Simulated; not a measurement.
# C2H5GaO: a few dozen steps of dynamics

Aim: follow C2H5GaO for 30 steps with a Nosé-Hoover thermostat (300 K) and see how far bonds stretch and how energy moves between motion and potential.

The runs use an electronic-structure code, Gaussian basis; PBE/def2-SVP with D4 dispersion.

**1. Structure used throughout**

The geometry comes from an earlier relaxation with PBE0-D4 in a triple-zeta def2 set; it is a stationary point, not always the lowest conformer.

9 atoms, charge 0, spin multiplicity 1.

Atoms are counted from 1 here; the program's logs count them from 0.

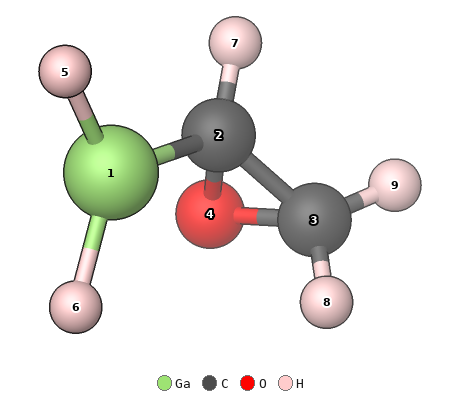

The geometry (gallium green, carbon dark grey, oxygen red, hydrogen pink); atoms are numbered from 1 in the order of the file.

**2. The run**

in.yaml

```yaml
crystal:
  periodic: [false, false, false]
  atoms:
    - {symbol: Ga, position_ang: [-0.751464, 1.159614, -0.900983]}
    - {symbol: C, position_ang: [0.494567, -0.254276, -0.331172]}
    - {symbol: C, position_ang: [0.406912, -0.800461, 1.037073]}
    - {symbol: O, position_ang: [-0.102112, -1.535490, -0.041705]}
    - {symbol: H, position_ang: [-0.278840, 2.318777, -1.847937]}
    - {symbol: H, position_ang: [-2.216625, 1.083163, -0.347285]}
    - {symbol: H, position_ang: [1.475051, -0.352036, -0.797613]}
    - {symbol: H, position_ang: [-0.334691, -0.414563, 1.734608]}
    - {symbol: H, position_ang: [1.307192, -1.204719, 1.495013]}
basis:
  gaussian: {orbitals: def2-SVP}
hamiltonian: {xc: {name: PBE}, dispersion: d4}
md: {timestep: 0.5 fs, n_steps: 30, ensemble: nvt_nose_hoover, temperature: 300, initial_velocities: maxwell_boltzmann, seed: 772}
```

Command:

```bash
> dft run in.yaml --threads 2 --pin off --events-out ev --progress --plain --max-ram 4352MiB
```

The program printed:

```text
Functional definition: PBE
  name "PBE"
  cite "Perdew, Burke & Ernzerhof, Phys. Rev. Lett. 77, 3865 (1996) doi:10.1103/PhysRevLett.77.3865"
  parent pbe
  parameter kappa = 0.804
  parameter beta = 0.06672455060314922
  exchange = pbe_x(kappa = kappa, mu = beta*pi^2/3)
  correlation = pbe_c(beta = beta)
1104 factors; their error is unknown
mean field evaluation 1: about -56548.9007 eV, gradient 5.5e1 eV
mean field evaluation 2: about -56498.9267 eV, gradient 1.4e2 eV
mean field evaluation 4: about -56555.3200 eV, gradient 7.4e0 eV
mean field evaluation 8: about -56555.5640 eV, gradient 1.1e-1 eV
mean field evaluation 16: about -56555.5106 eV, gradient 3.5e-4 eV
mean field -56555.51063114 eV, -2078.3766809925 hartree, gradient 2.1e-5 eV, S^2 0.000000; 0 other end points of the search recorded, 0 dependent functions left out
the calculation of the forces begins
reference -56555.51066859 eV, -2078.3766823687 hartree; 28, 28 occupied and 71, 71 virtual orbitals, 1104 factors
md step     0: t =     0.00 fs  T =   300.0 K  F+E_penalty+E_count = -56555.67322870 eV  E_kin = 0.271446 eV  conserved = -56555.40178270 eV  (28 SCF iters)
these checks for a lower state are left out or cut short: starts, cluster_reference, orbital_swaps, neighbouring_geometries, increment
1104 factors; their error is unknown
mean field -56555.49714600 eV, -2078.3761854228 hartree, gradient 2.0e-5 eV, S^2 0.000000; 0 other end points of the search recorded, 0 dependent functions left out
the calculation of the forces begins
reference -56555.49718344 eV, -2078.3761867987 hartree; 28, 28 occupied and 71, 71 virtual orbitals, 1104 factors
md step     1: t =     0.50 fs  T =   285.3 K  F+E_penalty+E_count = -56555.65980988 eV  E_kin = 0.258169 eV  conserved = -56555.40164089 eV  (32 SCF iters)
these checks for a lower state are left out or cut short: starts, cluster_reference, orbital_swaps, neighbouring_geometries, increment
1104 factors; their error is unknown
mean field evaluation 32: about -56555.4784 eV, gradient 2.0e-5 eV
mean field -56555.47839603 eV, -2078.3754963741 hartree, gradient 2.0e-5 eV, S^2 0.000000; 0 other end points of the search recorded, 0 dependent functions left out
the calculation of the forces begins
reference -56555.47843346 eV, -2078.3754977495 hartree; 28, 28 occupied and 71, 71 virtual orbitals, 1104 factors
md step     2: t =     1.00 fs  T =   264.9 K  F+E_penalty+E_count = -56555.64111360 eV  E_kin = 0.239674 eV  conserved = -56555.40144014 eV  (32 SCF iters)
[... from here on, the SCF cycles and remarks between the steps are left out ...]
md step     3: t =     1.50 fs  T =   242.0 K  F+E_penalty+E_count = -56555.62020447 eV  E_kin = 0.218945 eV  conserved = -56555.40126266 eV  (32 SCF iters)
md step     4: t =     2.00 fs  T =   219.6 K  F+E_penalty+E_count = -56555.59981875 eV  E_kin = 0.198662 eV  conserved = -56555.40116379 eV  (30 SCF iters)
md step     5: t =     2.50 fs  T =   199.4 K  F+E_penalty+E_count = -56555.58152392 eV  E_kin = 0.180391 eV  conserved = -56555.40114551 eV  (31 SCF iters)
md step     6: t =     3.00 fs  T =   181.8 K  F+E_penalty+E_count = -56555.56566165 eV  E_kin = 0.164515 eV  conserved = -56555.40116798 eV  (31 SCF iters)
md step     7: t =     3.50 fs  T =   166.6 K  F+E_penalty+E_count = -56555.55191693 eV  E_kin = 0.150764 eV  conserved = -56555.40118451 eV  (31 SCF iters)
md step     8: t =     4.00 fs  T =   153.5 K  F+E_penalty+E_count = -56555.54001740 eV  E_kin = 0.138892 eV  conserved = -56555.40116984 eV  (31 SCF iters)
md step     9: t =     4.50 fs  T =   142.6 K  F+E_penalty+E_count = -56555.53013281 eV  E_kin = 0.129065 eV  conserved = -56555.40112796 eV  (31 SCF iters)
md step    10: t =     5.00 fs  T =   134.7 K  F+E_penalty+E_count = -56555.52284184 eV  E_kin = 0.121838 eV  conserved = -56555.40108197 eV  (31 SCF iters)
md step    11: t =     5.50 fs  T =   130.2 K  F+E_penalty+E_count = -56555.51880856 eV  E_kin = 0.117850 eV  conserved = -56555.40105605 eV  (31 SCF iters)
md step    12: t =     6.00 fs  T =   129.8 K  F+E_penalty+E_count = -56555.51842525 eV  E_kin = 0.117484 eV  conserved = -56555.40106215 eV  (31 SCF iters)
md step    13: t =     6.50 fs  T =   133.4 K  F+E_penalty+E_count = -56555.52162783 eV  E_kin = 0.120680 eV  conserved = -56555.40109564 eV  (31 SCF iters)
md step    14: t =     7.00 fs  T =   140.4 K  F+E_penalty+E_count = -56555.52795715 eV  E_kin = 0.126997 eV  conserved = -56555.40113939 eV  (31 SCF iters)
md step    15: t =     7.50 fs  T =   150.1 K  F+E_penalty+E_count = -56555.53679602 eV  E_kin = 0.135834 eV  conserved = -56555.40117769 eV  (31 SCF iters)
md step    16: t =     8.00 fs  T =   162.1 K  F+E_penalty+E_count = -56555.54759384 eV  E_kin = 0.146645 eV  conserved = -56555.40120761 eV  (31 SCF iters)
md step    17: t =     8.50 fs  T =   175.7 K  F+E_penalty+E_count = -56555.55989659 eV  E_kin = 0.158961 eV  conserved = -56555.40124446 eV  (31 SCF iters)
md step    18: t =     9.00 fs  T =   190.3 K  F+E_penalty+E_count = -56555.57312666 eV  E_kin = 0.172186 eV  conserved = -56555.40130699 eV  (29 SCF iters)
md step    19: t =     9.50 fs  T =   204.8 K  F+E_penalty+E_count = -56555.58631136 eV  E_kin = 0.185345 eV  conserved = -56555.40139834 eV  (31 SCF iters)
md step    20: t =    10.00 fs  T =   217.8 K  F+E_penalty+E_count = -56555.59807703 eV  E_kin = 0.197097 eV  conserved = -56555.40148565 eV  (30 SCF iters)
md step    21: t =    10.50 fs  T =   227.9 K  F+E_penalty+E_count = -56555.60711672 eV  E_kin = 0.206180 eV  conserved = -56555.40152210 eV  (31 SCF iters)
md step    22: t =    11.00 fs  T =   234.4 K  F+E_penalty+E_count = -56555.61288061 eV  E_kin = 0.212072 eV  conserved = -56555.40148017 eV  (31 SCF iters)
md step    23: t =    11.50 fs  T =   238.0 K  F+E_penalty+E_count = -56555.61596315 eV  E_kin = 0.215343 eV  conserved = -56555.40138142 eV  (31 SCF iters)
md step    24: t =    12.00 fs  T =   240.2 K  F+E_penalty+E_count = -56555.61777155 eV  E_kin = 0.217336 eV  conserved = -56555.40128972 eV  (31 SCF iters)
md step    25: t =    12.50 fs  T =   242.4 K  F+E_penalty+E_count = -56555.61959934 eV  E_kin = 0.219285 eV  conserved = -56555.40126532 eV  (31 SCF iters)
md step    26: t =    13.00 fs  T =   244.8 K  F+E_penalty+E_count = -56555.62173575 eV  E_kin = 0.221461 eV  conserved = -56555.40132525 eV  (31 SCF iters)
md step    27: t =    13.50 fs  T =   246.4 K  F+E_penalty+E_count = -56555.62321805 eV  E_kin = 0.222938 eV  conserved = -56555.40143250 eV  (31 SCF iters)
md step    28: t =    14.00 fs  T =   245.5 K  F+E_penalty+E_count = -56555.62237024 eV  E_kin = 0.222103 eV  conserved = -56555.40152490 eV  (31 SCF iters)
md step    29: t =    14.50 fs  T =   240.4 K  F+E_penalty+E_count = -56555.61772682 eV  E_kin = 0.217535 eV  conserved = -56555.40155393 eV  (31 SCF iters)
these checks for a lower state are left out or cut short: starts, cluster_reference, orbital_swaps, neighbouring_geometries, increment
1104 factors; their error is unknown
mean field -56555.44706866 eV, -2078.3743451143 hartree, gradient 2.4e-5 eV, S^2 0.000000; 0 other end points of the search recorded, 0 dependent functions left out
the calculation of the forces begins
reference -56555.44710625 eV, -2078.3743464958 hartree; 28, 28 occupied and 71, 71 virtual orbitals, 1104 factors
1104 factors; their error is unknown
mean field evaluation 256: about -56555.2240 eV, gradient 7.9e0 eV
mean field -56555.44706866 eV, -2078.3743451143 hartree, gradient 2.6e-5 eV, S^2 0.000000; 1 other end points of the search recorded, 0 dependent functions left out
the calculation of the forces begins
reference -56555.44710625 eV, -2078.3743464958 hartree; 28, 28 occupied and 71, 71 virtual orbitals, 1104 factors
md step    30: t =    15.00 fs  T =   230.7 K  F+E_penalty+E_count = -56555.60877253 eV  E_kin = 0.208734 eV  conserved = -56555.40150598 eV  (29 SCF iters)
Total energy: -56555.60881013 eV, -2078.3802890036 hartree
Atom 0 at    -0.751382     1.166341    -0.898066 Å, force    -0.407488    -0.087668     0.040441 eV/Å
Atom 1 at     0.499420    -0.296626    -0.386412 Å, force    -0.355873    -0.004946     0.539019 eV/Å
Atom 2 at     0.406385    -0.765062     1.053054 Å, force    -0.690381     0.279989    -0.590742 eV/Å
Atom 3 at    -0.101017    -1.582092    -0.026717 Å, force     0.662010     0.895857     0.517502 eV/Å
Atom 4 at    -0.249210     2.499436    -1.599998 Å, force     0.047364    -0.053093     0.016875 eV/Å
Atom 5 at    -2.316534     1.000660    -0.542986 Å, force     0.382839    -0.003331    -0.042597 eV/Å
Atom 6 at     1.491849    -0.303992    -0.902684 Å, force    -0.160267    -0.422167     0.311824 eV/Å
Atom 7 at    -0.374019    -0.283476     1.743454 Å, force     0.706463    -0.583920    -0.650856 eV/Å
Atom 8 at     1.325411    -1.124814     1.567162 Å, force    -0.184666    -0.020721    -0.141465 eV/Å
Dipole moment:     0.262724     0.189104     0.152430 e Å
```

Run time: 41 s. Hardware: 2 threads of Arm Neoverse V2, shared host.

**3. The trajectory**

One row in 2; energies are counted from the first frame:

```csv
time (fs),T (K),potential (meV),conserved (meV),Ga1–H6 (Å)
0.0,300,0.0,0.00,1.568
1.0,265,32.1,0.34,1.552
2.0,220,73.4,0.62,1.540
3.0,182,107.6,0.62,1.534
4.0,154,133.2,0.61,1.535
5.0,135,150.4,0.70,1.542
6.0,130,154.8,0.72,1.555
7.0,140,145.3,0.64,1.572
8.0,162,125.6,0.57,1.590
9.0,190,100.1,0.48,1.607
10.0,218,75.2,0.30,1.621
11.0,234,60.3,0.30,1.631
12.0,240,55.5,0.49,1.635
13.0,245,51.5,0.46,1.633
14.0,245,50.9,0.26,1.626
15.0,231,64.5,0.28,1.613
```

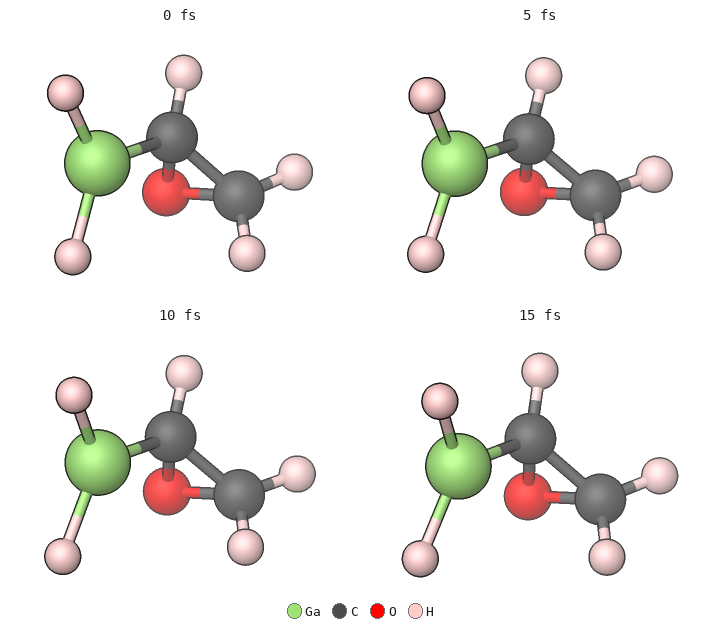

Four frames; sticks are those of the first frame.

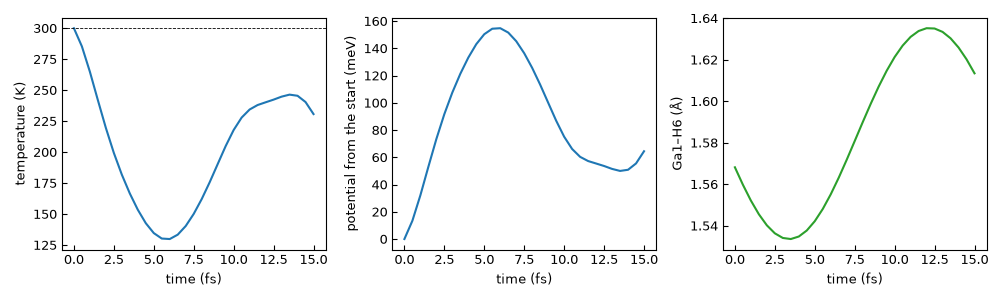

Temperature (the set value dashed), potential energy and the bond that swings most.

Positions (Å) and forces (eV/Å) at 15.0 fs:

```xyz
9

Ga   -0.751    1.166   -0.898   -0.407   -0.088    0.040
C     0.499   -0.297   -0.386   -0.356   -0.005    0.539
C     0.406   -0.765    1.053   -0.690    0.280   -0.591
O    -0.101   -1.582   -0.027    0.662    0.896    0.518
H    -0.249    2.499   -1.600    0.047   -0.053    0.017
H    -2.317    1.001   -0.543    0.383   -0.003   -0.043
H     1.492   -0.304   -0.903   -0.160   -0.422    0.312
H    -0.374   -0.283    1.743    0.706   -0.584   -0.651
H     1.325   -1.125    1.567   -0.185   -0.021   -0.141
```

**4. Results**

| quantity | value |
| --- | --- |
| length | 30 steps of 0.5 fs |
| temperature, first and last frame | 300, 231 K |
| temperature, second half | mean 218 K, from 150 to 246 K |
| swing of the potential | 155 meV |
| largest change of the conserved energy | 0.73 meV |
| range of Ga1–H6 | 1.534 to 1.635 Å |

The temperature starts at 300 K and ranges from 130 to 300 K; in so small a system it swings widely. The conserved energy moves by 0.73 meV, 0.5 % of the potential's swing, so the step is short enough for this stretch. Ga1–H6 swings most, by 0.10 Å; no bond breaks. A run of 15 fs gives no averages.
